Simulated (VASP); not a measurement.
# How the atoms of GaN vibrate

GaN in the hexagonal space group P6₃mc, a = 3.157 Å and c = 5.148 Å. Drawn are three of the zone-centre modes. The arrows give direction and relative size of each atom's displacement. Modes computed with LDA in VASP, at the computed lattice constants.

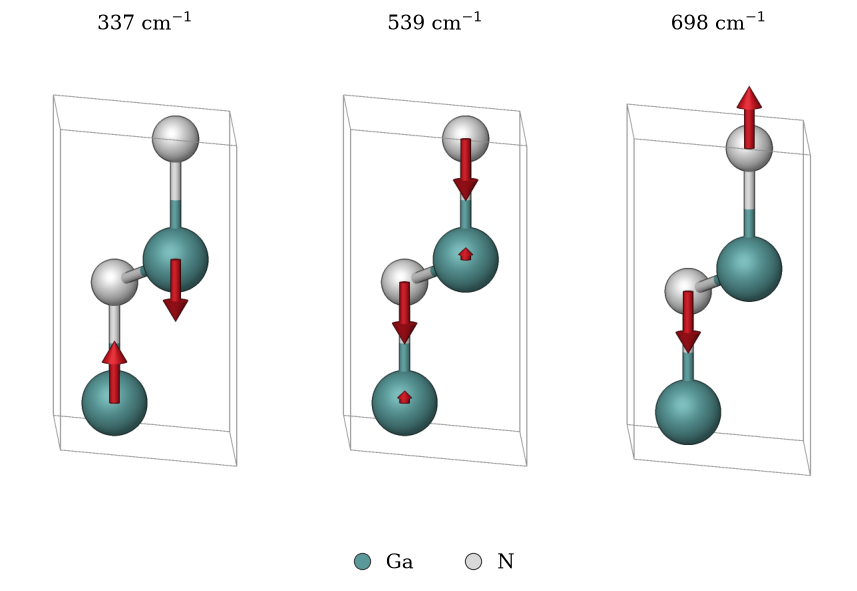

The mode at 337 cm⁻¹: Ga has 100 % of the kinetic energy. It absorbs no infrared light. The mode at 539 cm⁻¹: N has 83 % of the kinetic energy. The mode at 698 cm⁻¹: N has 100 % of the kinetic energy. It absorbs no infrared light. For polar vibrations these are the transverse frequencies; the longitudinal partner, which the crystal's own electric field lifts, lies higher.

Measured cost: 3.3 min on 8 MPI ranks of Intel Xeon Platinum 8488C (Sapphire Rapids), shared host (VASP, DFPT phonons and dielectric response, LDA, GaN, 4 atoms, k-mesh 12×12×6, cutoff 520 eV).
